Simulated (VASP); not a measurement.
# TaS2: structure and properties in VASP, part 4 of 7

How well does PBEsol reproduce what experiment finds for TaS2? The cell is relaxed first, and properties follow on it. The start is a cell from a database of measured crystal structures.

VASP 6.6.1, plane waves and PAW; the level of theory is named at each step.

So far. Step 4 (Bands along the symmetry lines (PBEsol)): There is no gap at this level. Step 5 (Density of states (PBEsol)): The finer mesh and the other smearing move the Fermi level by +0.02 eV from the 7×7×2 run, a small shift, which tests the Fermi level alone. Of the states within 0.3 eV of the Fermi level, the largest shares in the PAW spheres are Ta d 46 % and S p 15 %. The rest lies in smaller channels or between the spheres. The relaxed cell has a = 3.296, c = 12.255 Å (conventional setting).

## Step 6: Vibrations at Γ (PBEsol) (continued)

Level of this step: PBEsol; plane waves and PAW (Ta_pv, S) (VASP).

OUTCAR, selected parts (step 6):

```text
   k-points           NKPTS =     32   k-points in BZ     NKDIM =     32   number of bands    NBANDS=     29

   NELECT =      46.0000    total number of electrons

  Total       -0.0552293     -0.0552293     -0.0417377      0.0000000      0.0000000      0.0000000
  in kB       -0.7675909     -0.7675909     -0.5800814      0.0000000      0.0000000      0.0000000
  external PRESSURE =      -0.7050877 kB  Pullay stress =       0.0000000 kB

 POSITION                                       TOTAL-FORCE (eV/Angst)
 -----------------------------------------------------------------------------------
      0.00000      0.00000      3.06366         0.000000     -0.000000     -0.000000
      0.00000      0.00000      9.19099         0.000000     -0.000000     -0.000000
     -0.00000      1.90282      1.50498        -0.000000      0.000000     -0.024945
      1.64789      0.95141      7.63230         0.000000     -0.000000     -0.024945
     -0.00000      1.90282      4.62235        -0.000000      0.000000      0.024945
      1.64789      0.95141     10.74968         0.000000     -0.000000      0.024945
 -----------------------------------------------------------------------------------
    total drift:                               -0.000000     -0.000000      0.000000

 Eigenvectors and eigenvalues of the dynamical matrix
 ----------------------------------------------------

   1 f  =   11.745413 THz    73.798608 2PiTHz  391.784815 cm-1    48.575104 meV
             X         Y         Z           dx          dy          dz
      0.000000  0.000000  3.063665    -0.000000    0.000000    0.000000
      0.000000  0.000000  9.190994     0.000000    0.000000   -0.000000
     -0.000000  1.902824  1.504975     0.000000   -0.000000   -0.500000
      1.647894  0.951412  7.632304    -0.000000   -0.000000   -0.500000
     -0.000000  1.902824  4.622354     0.000000   -0.000000    0.500000
      1.647894  0.951412 10.749683    -0.000000   -0.000000    0.500000

   2 f  =   11.639532 THz    73.133338 2PiTHz  388.253002 cm-1    48.137216 meV
             X         Y         Z           dx          dy          dz
      0.000000  0.000000  3.063665    -0.000000    0.000000    0.000000
      0.000000  0.000000  9.190994     0.000000    0.000000   -0.000000
     -0.000000  1.902824  1.504975     0.000000   -0.000000   -0.500000
      1.647894  0.951412  7.632304    -0.000000   -0.000000    0.500000
     -0.000000  1.902824  4.622354     0.000000   -0.000000    0.500000
      1.647894  0.951412 10.749683     0.000000   -0.000000   -0.500000

   3 f  =   11.294040 THz    70.962547 2PiTHz  376.728629 cm-1    46.708376 meV
             X         Y         Z           dx          dy          dz
      0.000000  0.000000  3.063665    -0.000000    0.000000    0.351141
      0.000000  0.000000  9.190994     0.000000    0.000000   -0.351141
     -0.000000  1.902824  1.504975     0.000000   -0.000000   -0.433993
      1.647894  0.951412  7.632304     0.000000   -0.000000    0.433993
     -0.000000  1.902824  4.622354     0.000000   -0.000000   -0.433993
      1.647894  0.951412 10.749683     0.000000    0.000000    0.433993

   4 f  =   10.560658 THz    66.354570 2PiTHz  352.265627 cm-1    43.675352 meV
             X         Y         Z           dx          dy          dz
      0.000000  0.000000  3.063665     0.000000   -0.000000   -0.361873
      0.000000  0.000000  9.190994    -0.000000   -0.000000   -0.361873
     -0.000000  1.902824  1.504975    -0.000000    0.000000    0.429563
      1.647894  0.951412  7.632304    -0.000000   -0.000000    0.429563
     -0.000000  1.902824  4.622354    -0.000000    0.000000    0.429563
      1.647894  0.951412 10.749683    -0.000000   -0.000000    0.429563

   5 f  =    8.734633 THz    54.881319 2PiTHz  291.356000 cm-1    36.123524 meV
             X         Y         Z           dx          dy          dz
      0.000000  0.000000  3.063665     0.361301   -0.000008    0.000000
      0.000000  0.000000  9.190994     0.361301   -0.000008    0.000000
[...]
0.000000  0.000000  9.190994    -0.358860    0.000004   -0.000000
     -0.000000  1.902824  1.504975    -0.430824    0.000005    0.000000
      1.647894  0.951412  7.632304     0.430824   -0.000005    0.000000
     -0.000000  1.902824  4.622354    -0.430824    0.000005    0.000000
      1.647894  0.951412 10.749683     0.430824   -0.000005   -0.000000

   8 f  =    8.590838 THz    53.977829 2PiTHz  286.559518 cm-1    35.528836 meV
             X         Y         Z           dx          dy          dz
      0.000000  0.000000  3.063665     0.000004    0.358860    0.000000
      0.000000  0.000000  9.190994    -0.000004   -0.358860    0.000000
     -0.000000  1.902824  1.504975    -0.000005   -0.430824    0.000000
      1.647894  0.951412  7.632304     0.000005    0.430824    0.000000
     -0.000000  1.902824  4.622354    -0.000005   -0.430824    0.000000
      1.647894  0.951412 10.749683     0.000005    0.430824    0.000000

   9 f  =    6.826399 THz    42.891532 2PiTHz  227.704172 cm-1    28.231707 meV
             X         Y         Z           dx          dy          dz
      0.000000  0.000000  3.063665    -0.000000    0.000000   -0.000000
      0.000000  0.000000  9.190994    -0.000000    0.000000   -0.000000
     -0.000000  1.902824  1.504975     0.500000   -0.000008    0.000000
      1.647894  0.951412  7.632304    -0.500000    0.000008    0.000000
     -0.000000  1.902824  4.622354    -0.500000    0.000008    0.000000
      1.647894  0.951412 10.749683     0.500000   -0.000008    0.000000

  10 f  =    6.826399 THz    42.891532 2PiTHz  227.704172 cm-1    28.231707 meV
             X         Y         Z           dx          dy          dz
      0.000000  0.000000  3.063665     0.000000   -0.000000   -0.000000
      0.000000  0.000000  9.190994    -0.000000   -0.000000   -0.000000
     -0.000000  1.902824  1.504975     0.000008    0.500000   -0.000000
      1.647894  0.951412  7.632304    -0.000008   -0.500000   -0.000000
     -0.000000  1.902824  4.622354    -0.000008   -0.500000   -0.000000
      1.647894  0.951412 10.749683     0.000008    0.500000    0.000000

  11 f  =    6.736759 THz    42.328305 2PiTHz  224.714093 cm-1    27.860984 meV
             X         Y         Z           dx          dy          dz
      0.000000  0.000000  3.063665    -0.000000    0.000000    0.000000
      0.000000  0.000000  9.190994    -0.000000   -0.000000    0.000000
     -0.000000  1.902824  1.504975     0.500000   -0.000031    0.000000
      1.647894  0.951412  7.632304     0.500000   -0.000031   -0.000000
     -0.000000  1.902824  4.622354    -0.500000    0.000031   -0.000000
      1.647894  0.951412 10.749683    -0.500000    0.000031   -0.000000

  12 f  =    6.736759 THz    42.328305 2PiTHz  224.714093 cm-1    27.860984 meV
             X         Y         Z           dx          dy          dz
      0.000000  0.000000  3.063665    -0.000000   -0.000000    0.000000
      0.000000  0.000000  9.190994    -0.000000   -0.000000    0.000000
     -0.000000  1.902824  1.504975    -0.000031   -0.500000   -0.000000
      1.647894  0.951412  7.632304    -0.000031   -0.500000    0.000000
     -0.000000  1.902824  4.622354     0.000031    0.500000    0.000000
      1.647894  0.951412 10.749683     0.000031    0.500000    0.000000

  13 f  =    0.826110 THz     5.190602 2PiTHz   27.556064 cm-1     3.416515 meV
             X         Y         Z           dx          dy          dz
      0.000000  0.000000  3.063665     0.000000   -0.000000   -0.613759
      0.000000  0.000000  9.190994    -0.000000    0.000000    0.613759
     -0.000000  1.902824  1.504975     0.000000   -0.000000   -0.248294
      1.647894  0.951412  7.632304    -0.000000    0.000000    0.248294
     -0.000000  1.902824  4.622354     0.000000   -0.000000   -0.248294
      1.647894  0.951412 10.749683    -0.000000    0.000000    0.248294
    [... 43 further lines ...]
     -0.000000  1.902824  4.622354    -0.009115   -0.255316    0.000000
      1.647894  0.951412 10.749683    -0.009115   -0.255316    0.000000

 ELASTIC MODULI CONTR FROM IONIC RELAXATION (kBar)
 Direction    XX          YY          ZZ          XY          YZ          ZX
 --------------------------------------------------------------------------------
 XX        -342.4614   -247.1153   -826.7286     -0.0000     -0.0000      0.0000
 YY        -247.1153   -342.4614   -826.7286      0.0000     -0.0000      0.0000
 ZZ        -826.7286   -826.7286  -2318.5456      0.0000     -0.0000      0.0000
 XY          -0.0000      0.0000      0.0000    -47.6730      0.0000     -0.0000
 YZ          -0.0000      0.0000     -0.0000      0.0000   -763.9502      0.0000
 ZX           0.0000      0.0000      0.0000     -0.0000      0.0000   -620.3208
 --------------------------------------------------------------------------------

[... 7 parts as in an earlier step ...]

[... 3 further parts left out ...]
```

Energies printed during the response cycles are not total energies of the cell.

This step gave:

```
bands                     : 29
irreducible k-points      : 32
pressure of the cell      : -0.07051 GPa
largest force of the cell : 0.02494 eV/Å
Fermi energy              : 4.632 eV
```

The modes at Γ (shares of kinetic energy by element, %):

```
mode  frequency (cm⁻¹)  symmetry  Ta %  S %
   1              -0.2  acoustic    74   26
   2              -0.2  acoustic    74   26
   3              -0.1  acoustic    74   26
   4              18.2       E2g    74   26
   5              18.2       E2g    74   26
   6              27.6        Bg    75   25
   7             224.7       E1g     0  100
   8             224.7       E1g     0  100
   9             227.7       E2u     0  100
  10             227.7       E2u     0  100
  11             286.6       E2g    26   74
  12             286.6       E2g    26   74
  13             291.4       E1u    26   74
  14             291.4       E1u    26   74
  15             352.3       A2u    26   74
  16             376.7        Bg    25   75
  17             388.3        Bu     0  100
  18             391.8       A1g     0  100
```

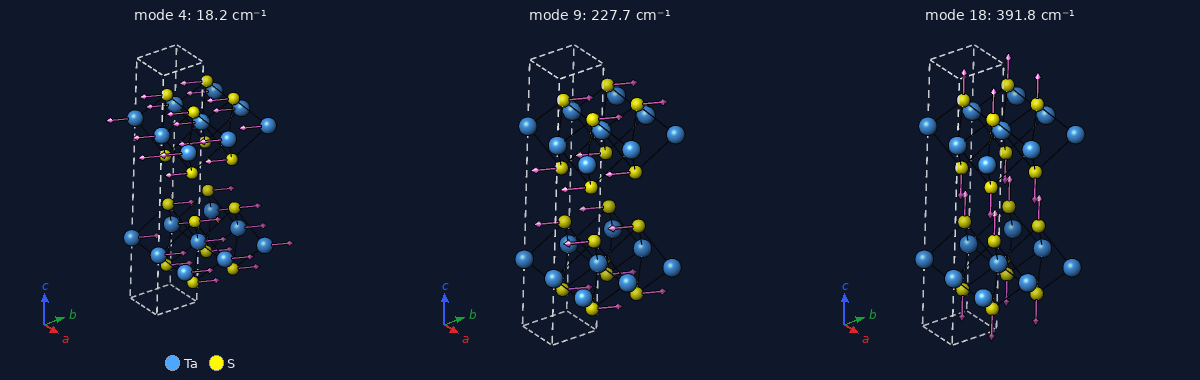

Displacement patterns of modes 4, 9 and 18 at Γ; arrows are exaggerated. Bonds to atoms that aren't drawn are left out. 2×2×1 cells are drawn. Some periodic images of atoms are drawn too.

The three acoustic modes lie within 0.2 cm⁻¹ of zero, and all others are real. By the characters of their eigenvectors the optical modes sort into (cm⁻¹) Raman active: E2g 18, E1g 225, E2g 287, A1g 392; infrared active: E1u 291, A2u 352; silent: Bg 28, E2u 228, Bg 377, Bu 388. B labels carry no number here, since it depends on the setting of the axes. With a centre of inversion no mode is active in both.

## Step 7: Optical spectrum (PBEsol)

LOPTICS sums transitions from filled to empty bands. NBANDS is raised for it.

Contents of INCAR:

```
SYSTEM = TaS2
PREC = Accurate
ENCUT = 400
EDIFF = 1E-06
NELM = 100
ISMEAR = 0
SIGMA = 0.05
LREAL = .FALSE.
ALGO = Normal
GGA = PS
NBANDS = 71
LASPH = .TRUE.
LORBIT = 11
LWAVE = .FALSE.
LCHARG = .FALSE.
KPAR = 4
LOPTICS = .TRUE.
NEDOS = 1500
CSHIFT = 0.1
```

Contents of POSCAR:

```
TaS2
1.0
    3.2957885858      0.0000000000      0.0000000000
   -1.6478942929      2.8542366408      0.0000000000
    0.0000000000      0.0000000000     12.2546584145
Ta S
2 4
Direct
    0.0000000000      0.0000000000      0.2500000000
    0.0000000000      0.0000000000      0.7500000000
    0.3333333333      0.6666666667      0.1228084195
    0.6666666667      0.3333333333      0.6228084195
    0.3333333333      0.6666666667      0.3771915805
    0.6666666667      0.3333333333      0.8771915805
```

Contents of KPOINTS:

```
Automatic mesh
0
Gamma
10 10 3
0 0 0
```

Potentials, in the order of the species: Ta_pv and S (PBE family, release 64).

Run with:

```bash
$ mpirun -np 4 vasp_std
```

What it wrote:

```text
[... set-up lines as in an earlier step ...]
 entering main loop
       N       E                     dE             d eps       ncg     rms          rms(c)
DAV:   1     0.320932927871E+03    0.32093E+03   -0.16493E+04  4040   0.498E+02
DAV:   2    -0.319022121523E+02   -0.35284E+03   -0.33123E+03  4541   0.176E+02
DAV:   3    -0.519094400435E+02   -0.20007E+02   -0.19617E+02  4867   0.426E+01
DAV:   4    -0.520981572801E+02   -0.18872E+00   -0.18857E+00  4752   0.419E+00
DAV:   5    -0.520999996627E+02   -0.18424E-02   -0.18423E-02  4688   0.427E-01    0.286E+01
DAV:   6    -0.495654378164E+02    0.25346E+01   -0.14687E+00  4782   0.692E+00    0.142E+01
DAV:   7    -0.493409562851E+02    0.22448E+00   -0.36014E-01  4235   0.285E+00    0.484E+00
DAV:   8    -0.492948355087E+02    0.46121E-01   -0.20451E-01  4397   0.155E+00    0.119E+00
DAV:   9    -0.492849745523E+02    0.98610E-02   -0.19547E-02  4521   0.584E-01    0.194E-01
DAV:  10    -0.492852883348E+02   -0.31378E-03   -0.42203E-03  4571   0.153E-01    0.243E-01
DAV:  11    -0.492852622700E+02    0.26065E-04   -0.86554E-05  4488   0.350E-02    0.137E-01
DAV:  12    -0.492853116257E+02   -0.49356E-04   -0.75884E-05  4356   0.266E-02    0.352E-02
DAV:  13    -0.492853027562E+02    0.88695E-05   -0.12544E-05  4494   0.156E-02    0.208E-02
DAV:  14    -0.492853027614E+02   -0.51818E-08   -0.20913E-06  4299   0.415E-03
   1 F= -.49285303E+02 E0= -.49281130E+02  d E =-.834549E-02
 optical routines
 imaginary and real dielectric function
 recalculating local potential from charge density
 direction            1
 direction            2
 direction            3
```

It took 52 s on 4 MPI ranks of Intel Xeon Platinum 8488C (Sapphire Rapids), shared host; peak memory 1.4 GiB; 3.3 min of CPU time.

Parts of OUTCAR (step 7):

```text
   k-points           NKPTS =     28   k-points in BZ     NKDIM =     28   number of bands    NBANDS=     71

   NELECT =      46.0000    total number of electrons

 E-fermi :   4.6388

 k-point     1 :       0.0000    0.0000    0.0000
  band No.  band energies     occupation
    ...
     18       3.3644      2.00000
     19       3.3644      2.00000
     20       3.3942      2.00000
     21       3.3942      2.00000
     22       4.3125      2.00000
     23       5.1888      0.00000
     24       6.2822      0.00000
     25       7.8885      0.00000
     26       7.8885      0.00000
     27       8.0228      0.00000
    ...

  Total       -0.1362865     -0.1362865      0.1006409      0.0000000      0.0000000      0.0000000
  in kB       -1.8941440     -1.8941440      1.3987318      0.0000000      0.0000000      0.0000000
  external PRESSURE =      -0.7965187 kB  Pullay stress =       0.0000000 kB

 POSITION                                       TOTAL-FORCE (eV/Angst)
 -----------------------------------------------------------------------------------
      0.00000      0.00000      3.06366        -0.000000     -0.000000     -0.000000
      0.00000      0.00000      9.19099        -0.000000     -0.000000     -0.000000
     -0.00000      1.90282      1.50498         0.000000      0.000000     -0.059229
      1.64789      0.95141      7.63230        -0.000000      0.000000     -0.059229
     -0.00000      1.90282      4.62235         0.000000     -0.000000      0.059229
      1.64789      0.95141     10.74968        -0.000000      0.000000      0.059229
 -----------------------------------------------------------------------------------
    total drift:                               -0.000000     -0.000000      0.000000

  FREE ENERGIE OF THE ION-ELECTRON SYSTEM (eV)
  ---------------------------------------------------
  free  energy   TOTEN  =       -49.2853027614 eV

  energy  without entropy=      -49.2769572747  energy(sigma->0) =      -49.28113002

 plasma frequency squared (from intraband transitions) (eV^2)
  --------------------------------------------------------------------------------------
      22.618       0.000       0.000
      -0.000      22.618       0.000
      -0.000       0.000       1.247

[... 8 parts as in an earlier step ...]

[... 8 further parts left out ...]
```

These are independent-particle spectra without excitons or local fields, and fine structure depends on the mesh and on CSHIFT. The intraband (Drude) part is not in this spectrum.

This step gave:

* bands: 71
* irreducible k-points: 28
* energy at zero smearing: -49.28 eV
* Fermi energy: 4.639 eV
* pressure: -0.07965 GPa

The imaginary dielectric function has structure finer than the step of the table below, so its rows give means over 1 eV, whole bins alone (the curve runs from 0 to 25.0 eV). Peaks (eV: height): xx 0.1: 15.3, 1.9: 3.76, 3.9: 11.1, 4.8: 13.5, 5.2: 13.3; zz 0.7: 28.2, 6.4: 13.0.

The imaginary dielectric function by photon energy; means over each step:

```
photon energy (eV)     xx     zz
                 1   1.01   12.1
                 2   2.27   1.77
                 3   6.54   2.45
                 4   9.83   3.80
                 5   11.8   8.67
                 6   9.89   11.6
                 7   7.96   10.4
                 8   6.24   8.58
                 9   4.61   7.95
                10   3.79   4.89
                11   3.29   3.53
                12   3.12   2.96
                13   2.72   2.62
                14   1.95   1.78
                15   1.41   1.16
                16   1.08  0.882
                17  0.842  0.593
                18  0.562  0.490
                19  0.369  0.352
                20  0.264  0.287
                21  0.208  0.215
                22  0.187  0.141
                23  0.167  0.124
                24  0.131  0.128
```

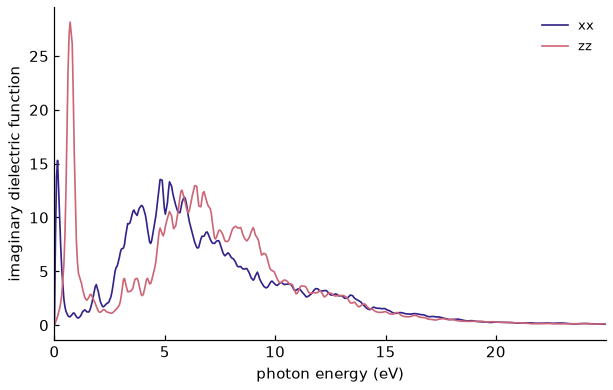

Imaginary dielectric function against photon energy.

The real dielectric function by photon energy:

```
photon energy (eV)      xx      zz
                 0    31.5    21.2
                 2    10.2    6.32
                 4    7.64    9.73
                 6  -0.265    5.32
                 8   -1.43    1.30
                10  -0.989   -3.36
                12   -1.00   -1.68
                14   -1.81   -1.75
                16  -0.945   -1.11
                18  -0.608  -0.630
                20  -0.197  -0.257
                22  0.0994  0.0593
                24   0.278   0.266
```

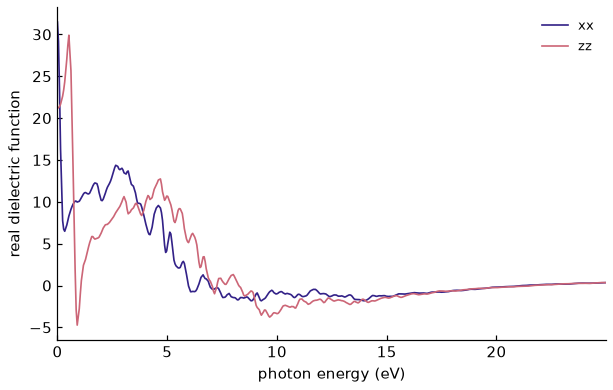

Real dielectric function, plotted against photon energy.

Force by atom:

```
atom  x (eV/Å)  y (eV/Å)  z (eV/Å)    size
 Ta1    0.0000    0.0000    0.0000  0.0000
 Ta2    0.0000    0.0000    0.0000  0.0000
  S3    0.0000    0.0000   -0.0592  0.0592
  S4    0.0000    0.0000   -0.0592  0.0592
  S5    0.0000    0.0000    0.0592  0.0592
  S6    0.0000    0.0000    0.0592  0.0592
```

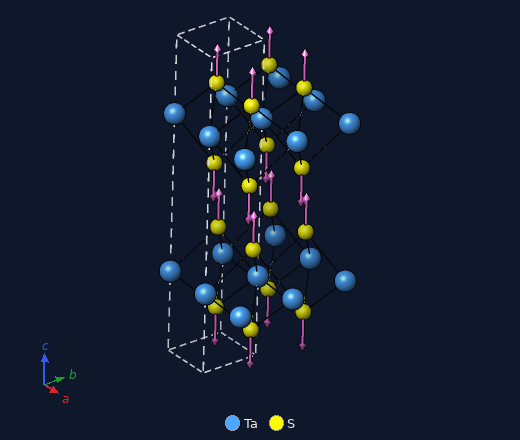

Force as arrows, the longest 0.0592 eV/Å. Bonds to atoms that aren't drawn are left out. 2×2×1 cells are drawn. Some periodic images of atoms are drawn too.

(Part 4 of 7 ends here.)

[Lines on the potential files, build, host, timing and source positions are cut from VASP's logs without a mark.]

[Logs are printed without paths, hosts, clocks, repeated set-up lines and the standing remarks that a program may print on its own settings, such as how far it seeks lower states.]

[Hosts, paths, dates, database ids (printed as entryN), source tags and the programs' standing remarks are cut or masked in the printed files.]

[A measured line is paired with the nearest computed mode of its activity, which favours agreement.]

[In band tables of VASP the shares of atoms and orbitals are scaled to a sum of 1 inside the atoms' spheres.]
